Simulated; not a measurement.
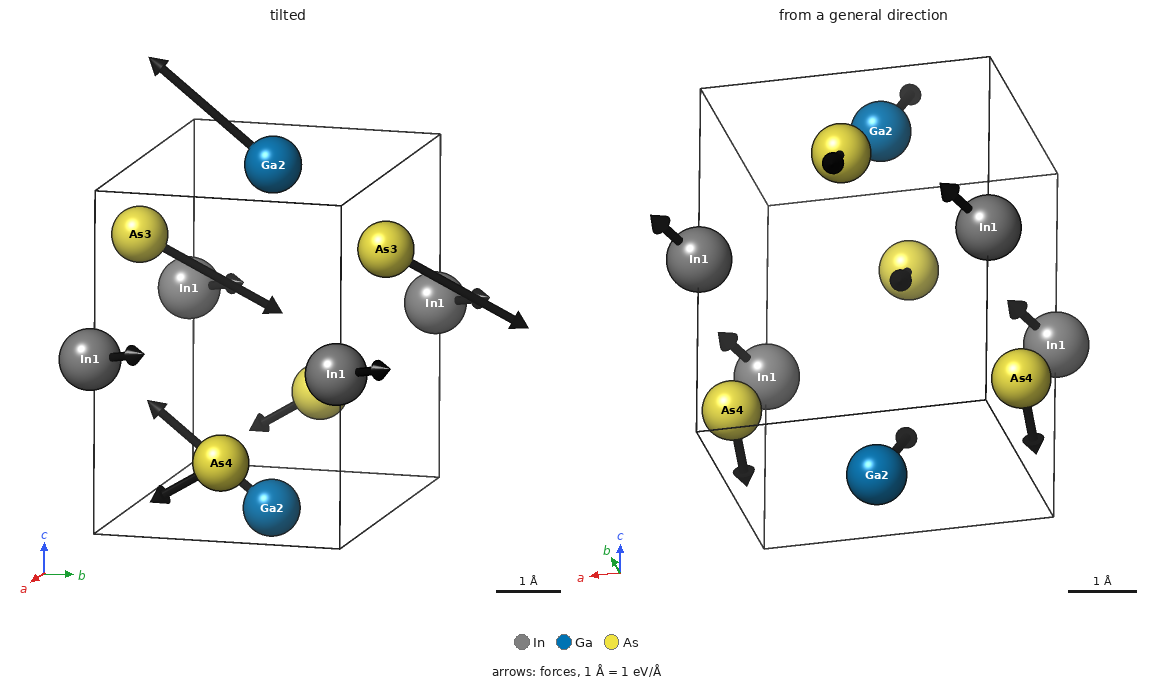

Shown here is a spheres-only view of the crystal, taken slightly off an axis and from a general direction. The simulation cell is outlined; an atom on or near a face, edge or corner is repeated at each equivalent position. The arrows are the computed forces on the atoms.

System: InGaAs2. The numbers come from DFT r2SCAN, scalar-relativistic, plane waves, PAW, using a kinetic-energy cutoff of 500 eV, an 8×8×6 sampling of the Brillouin zone, Gaussian smearing of 0.03 eV, no spin polarisation.

> Judging by the arrows, is the geometry relaxed?

No. The atoms still feel forces of up to about 2.2 eV/Å, far above a usual threshold of 0.01 to 0.03 eV/Å.

> Find the atom with the largest force.

Ga2 and As3, about 2.2 eV/Å.

> What is the average force on each element?

Mean magnitudes: about In 0.76 eV/Å, Ga 2.2 eV/Å, As 1.6 eV/Å.

It derives from a structure listed in the Materials Project. The cell was then strained or its atoms displaced on purpose. It went into a calculation with the program.

Timing: the r2SCAN single point behind this (4 atoms in its input) took 86 s (wall time) on 2 threads of Arm Neoverse V1, with a peak memory of 1 GiB. Command: `dft run input.yaml --threads 2 --pin off --max-ram 5120MiB --backend cpu --events-out ev --progress --plain --runs-dir out`. The host was shared, so the time is rough. The program was a development build.
